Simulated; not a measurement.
## Single-point calculation, with input and output: Sc₂AlN₃

System: Sc₂AlN₃ (12 atoms in the cell).
Method: DFT PBE, scalar-relativistic, plane waves, PAW, no spin polarisation.

The structure was made by a generator, so it may or may not be a known phase. Figures and captions count atoms from 1; the log counts them from 0 in places.

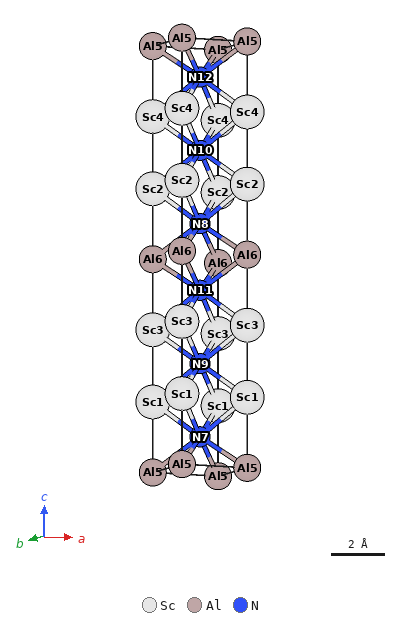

Fig. 1: The input geometry (ball-and-stick view of the cell of the calculation, seen at an oblique angle; atoms are numbered from 1 in the order of the input).

Summary:

```tsv
quantity	value
outcome	converged
space group (tolerance 0.01 Å)	P4/mmm (123)
electrons treated	80
free energy	−11927.6869 eV
Fermi energy	13.483 eV
gap on the k-point mesh	none (metallic)
pressure	−0.05 GPa
largest force (length of the vector)	0.040 eV/Å
hardware	1 thread of Arm Neoverse V2, 64 GiB of memory available, shared host
wall time	12 s
peak memory	0.45 GiB
```

The input:
```yaml
crystal:
  lattice:
    - [2.7258526844, 0.0, 0.0]
    - [0.0, 2.7258526844, 0.0]
    - [0.0, 0.0, 16.3971218404]
  atoms:
    - { symbol: Sc, position: [0.0, 0.0, 0.1653756892] }
    - { symbol: Sc, position: [0.0, 0.0, 0.6653756892] }
    - { symbol: Sc, position: [0.0, 0.0, 0.3346243108] }
    - { symbol: Sc, position: [0.0, 0.0, 0.8346243108] }
    - { symbol: Al, position: [0.0, 1.0, 0.0] }
    - { symbol: Al, position: [0.0, 1.0, 0.5] }
    - { symbol: "N", position: [0.5, 0.5, 0.0782252494] }
    - { symbol: "N", position: [0.5, 0.5, 0.5782252494] }
    - { symbol: "N", position: [0.5, 0.5, 0.25] }
    - { symbol: "N", position: [0.5, 0.5, 0.75] }
    - { symbol: "N", position: [0.5, 0.5, 0.4217747506] }
    - { symbol: "N", position: [0.5, 0.5, 0.9217747506] }
basis:
  ecutwfc: 420
kpoints:
  mp_grid: { grid: [8, 8, 2] }
hamiltonian:
  xc: pbe
scf:
  occupations: { method: gaussian, width: 0.2 }
  lower_state_search: "off"
output:
  forces: true
  stress: true
  eigenvalues: true
```

Run as:
```bash
dft run input.yaml --threads 1 --pin off --max-ram 2560MiB --backend cpu --events-out ev --progress --plain --runs-dir out
```

Output:
```
Engine: dft, aarch64-unknown-linux-gnu
Pseudopotentials: kind: paw
Pseudopotential: Sc, paw, valence charge 11, recommended cutoff 420 eV (normal), Sc.paw
Pseudopotential: Al, paw, valence charge 3, recommended cutoff 420 eV (normal), Al.paw
Pseudopotential: N, paw, valence charge 5, recommended cutoff 420 eV (normal), N.paw
Functional definition: PBE
  parameter kappa = 0.804
  parameter beta = 0.06672455060314922
  exchange = pbe_x(kappa = kappa, mu = beta*pi^2/3)
  correlation = pbe_c(beta = beta)
Crystal: 12 atoms, lattice volume = 121.835 Å³
Basis set: ecut = 420 eV, 2419 PW (Γ), exchange–correlation on 40×40×240 points (8 copies of the dense FFT grid, shifted against one another)
Bands: 52, of which v1, the nominal top of the filled ones, is band 40 counted from 1 (39 counted from 0)
Symmetry: 32 space group operations
Space group: P4/mmm (ITA 123), of the structure as read, at distance tolerance 5.0e-5 Å
k-points: 30 of 128
Non-local potential: Sc, projectors of the file, l = 0: 3, l = 1: 2, l = 2: 3, l = 3: 1
Non-local potential: Al, projectors of the file, l = 0: 2, l = 1: 2, l = 2: 1
Non-local potential: N, projectors of the file, l = 0: 2, l = 1: 2, l = 2: 1
PAW form: soft (Blöchl's): semilocal exchange-correlation on the pseudo side does not see the compensation charge
PAW one-centre angular grid: Sc, 590 points (default); XC on 64 Gauss nodes
PAW one-centre angular grid: Al, 110 points (default); XC on 64 Gauss nodes
PAW one-centre angular grid: N, 110 points (default); XC on 64 Gauss nodes
Initial density: superposition of atomic densities (neutral atoms: chi_scale 0, normalization atom), corrected by the library's trained network
Initial wavefunctions: pseudopotential atomic-orbital guess
Functional: x = pbe(κ = 0.804, μ = 0.2195149727645171), c = pbe(β = 0.06672455060314922)
SCF iter   1: F=—  HF=-11927.711166 eV  |F-HF|=—  |Δ(HF+E_count)|=         —  Δρ=9.59e-3  dr2=1.63e-1  ethr=1.77e-3  ⟨swp⟩=5.2  Hψ=6047  notcnv=0
preconditioner: auto → Kerker (q_TF=auto, 2.544 Å⁻¹)  [metal: Δε(μ)=0.097 eV  Ē_g=15.757 eV  σ=0.200 eV  W_gap=0.26  n_scr=32 (ndim 8)  ℏωp=28.5 eV  f_vac=0.000  D(μ)=2.69/eV (n_scr^D=10)]
SCF iter   2: F=—  HF=-11927.690042 eV  |F-HF|=—  |Δ(HF+E_count)|=   2.11e-2  Δρ=3.91e-3  dr2=2.80e-2  ethr=2.04e-4  ⟨swp⟩=1.6  Hψ=1829  notcnv=0
SCF iter   3: F=—  HF=-11927.686935 eV  |F-HF|=—  |Δ(HF+E_count)|=   3.11e-3  Δρ=1.05e-3  dr2=1.33e-3  ethr=3.50e-5  ⟨swp⟩=2.0  Hψ=1808  notcnv=0
SCF iter   4: F=—  HF=-11927.686875 eV  |F-HF|=—  |Δ(HF+E_count)|=   5.95e-5  Δρ=1.85e-4  dr2=5.98e-5  ethr=1.66e-6  ⟨swp⟩=2.1  Hψ=1898  notcnv=0
SCF iter   5: F=—  HF=-11927.686863 eV  |F-HF|=—  |Δ(HF+E_count)|=   1.23e-5  Δρ=4.22e-5  dr2=7.75e-6  ethr=7.48e-8  ⟨swp⟩=2.2  Hψ=2020  notcnv=0
SCF iter   6: F=—  HF=-11927.686862 eV  |F-HF|=—  |Δ(HF+E_count)|=   6.48e-7  Δρ=1.22e-5  dr2=8.61e-7  ethr=9.68e-9  ⟨swp⟩=2.2  Hψ=2188  notcnv=0
SCF iter   7: F=—  HF=-11927.686862 eV  |F-HF|=—  |Δ(HF+E_count)|=   1.20e-7  Δρ=4.34e-6  dr2=1.23e-7  ethr=1.25e-10  ⟨swp⟩=10.1  Hψ=5813  notcnv=0
SCF iter   8: F=-11927.686862 eV  HF=-11927.686862 eV  |F-HF|=5.92e-9  |Δ(HF+E_count)|=   1.14e-8  Δρ=1.30e-6  dr2=6.64e-9  ethr=1.25e-10  ⟨swp⟩=3.3  Hψ=4186  notcnv=0
SCF 1 converged in 8 iterations: F = -11927.686862 eV  dr2 = 6.64e-9
  greatest PAW one-centre occupation: 0.998 electrons in one spin orbital (limit 2), on the Sc atom at site 3 (counted from 0), in its partial waves of l = 0
SCF converged after 8 iterations
Free energy (F): -11927.686862 eV
Harris-Foulkes:  -11927.686862 eV  (|F-HF|=5.92e-9)
Internal energy: -11927.626363 eV  (E = F + TS)
E sigma→0 (E₀):  -11927.656613 eV
Entropy (-TS):   -0.060499 eV (-5.042 meV/atom)
Fermi energy:    13.483068 eV
--- Per-component energies (eV) ---
  E_band       = -266.215645
  E_kinetic    = 1890.397540
  E_local      = -4263.001288  (includes V_loc(G=0)·N_el)
  E_nonlocal   = 617.863492
  E_hartree    = 1559.502685
  E_xc         = -869.672291
  E_vxc        = -1049.962180  (∫ρ·V_xc dr)
  E_paw        = -5515.453960  (= ΣΔE_a)
  E_vpaw       = -580.515118  (= ΣTr[D̂ρ^β])
  E_aug_tail   = 0.000609  (compensation charges beyond the density's cutoff)
  E_ewald      = -5347.263150
  E_smearing   = -0.060499  (= −TS)
  E_closure    = 0.000000  (closes the sum)
  Σ components = -11927.686862   (vs F -11927.686862, Δ=0.00e0)
--- Forces (eV/Å), atoms counted from 1 ---
  atom   1  Sc     0.00000000     0.00000000     0.04045254
  atom   2  Sc     0.00000000     0.00000000     0.04045254
  atom   3  Sc    -0.00000000     0.00000000    -0.04045254
  atom   4  Sc     0.00000000     0.00000000    -0.04045254
  atom   5  Al     0.00000000     0.00000000     0.00000000
  atom   6  Al    -0.00000000    -0.00000000     0.00000000
  atom   7  N      0.00000000     0.00000000    -0.02076775
  atom   8  N      0.00000000     0.00000000    -0.02076775
  atom   9  N      0.00000000     0.00000000     0.00000000
  atom  10  N      0.00000000     0.00000000     0.00000000
  atom  11  N      0.00000000     0.00000000     0.02076775
  atom  12  N      0.00000000     0.00000000     0.02076775
  max |Σ_I F_I| component: 1.04e-17 eV/Å
--- Stress (GPa, compression-positive) ---
       -0.355215       0.000000       0.000000
        0.000000      -0.355215       0.000000
        0.000000       0.000000       0.554503
  P = ⅓ Tr σ = -0.0520 GPa (-0.520 kbar)
--- Band table (eV; the first three rows and the last of 30) ---
  k-point 0: bands = ["-35.9562", "-35.9561", "-35.8868", "-35.8868", "-14.9320", "-14.9289", "-14.4089", "-14.4052", "-14.0418", "-14.0418", "-14.0418", "-14.0418", "-13.9924", "-13.9924", "-13.9924", "-13.9924", "-2.6274", "-2.4902", "-1.4746", "-0.9116", "-0.5915", "-0.0952", "6.3599", "7.1284", "8.2946", "10.4652", "10.4727", "12.0481", "12.0481", "12.3094", "12.3094", "12.3425", "12.3425", "12.7660", "12.7763", "12.9206", "12.9206", "12.9627", "13.0189", "13.0189", "13.2020", "13.2153", "13.3566", "13.3566", "13.4960", "14.6284", "15.8760", "16.3501", "16.5275", "17.2835", "18.2137", "18.2141"]
  k-point 1: bands = ["-35.9561", "-35.9561", "-35.8868", "-35.8868", "-14.9304", "-14.9304", "-14.4071", "-14.4071", "-14.0419", "-14.0419", "-14.0419", "-14.0419", "-13.9924", "-13.9924", "-13.9924", "-13.9924", "-2.5658", "-2.5658", "-1.2538", "-1.2538", "-0.2762", "-0.2762", "6.6555", "6.6555", "9.1107", "9.1107", "11.8901", "11.8901", "12.1201", "12.1201", "12.1201", "12.1201", "12.6286", "12.6286", "12.6286", "12.6286", "12.7711", "12.7711", "13.2087", "13.2087", "13.2491", "13.2491", "13.2491", "13.2491", "14.2222", "14.2222", "16.1391", "16.1391", "16.8592", "16.8592", "18.2139", "18.2139"]
  k-point 2: bands = ["-35.9327", "-35.9327", "-35.8641", "-35.8641", "-14.8982", "-14.8954", "-14.3861", "-14.3828", "-14.2207", "-14.2206", "-14.1579", "-14.1579", "-14.0259", "-14.0259", "-13.9778", "-13.9778", "-2.4023", "-2.2906", "-1.2422", "-0.7483", "-0.4781", "-0.0433", "6.6173", "7.2311", "8.5851", "10.2290", "10.5475", "11.0262", "11.3385", "11.6193", "11.6464", "11.6662", "11.9534", "12.2212", "12.4360", "12.4781", "12.9388", "13.0039", "13.0279", "13.2542", "13.2858", "13.5895", "13.6053", "13.7277", "14.1801", "15.0836", "16.3231", "16.7523", "16.8560", "16.8569", "17.8961", "17.8999"]
  k-point 29: bands = ["-35.6417", "-35.6417", "-35.5822", "-35.5822", "-14.9417", "-14.9417", "-14.9417", "-14.9417", "-14.8572", "-14.8572", "-14.8572", "-14.8572", "-14.5219", "-14.5219", "-14.1181", "-14.1181", "0.3682", "0.3682", "0.9538", "0.9538", "1.7328", "1.7328", "7.6167", "7.6167", "7.6167", "7.6167", "8.5978", "8.5978", "8.5978", "8.5978", "8.6041", "8.6041", "9.6255", "9.6255", "9.6255", "9.6255", "10.7872", "10.7872", "13.2207", "13.2207", "13.4719", "13.4719", "14.8334", "14.8334", "16.2504", "16.2504", "16.2504", "16.2504", "17.5280", "17.5280", "17.8954", "17.8954"]
```
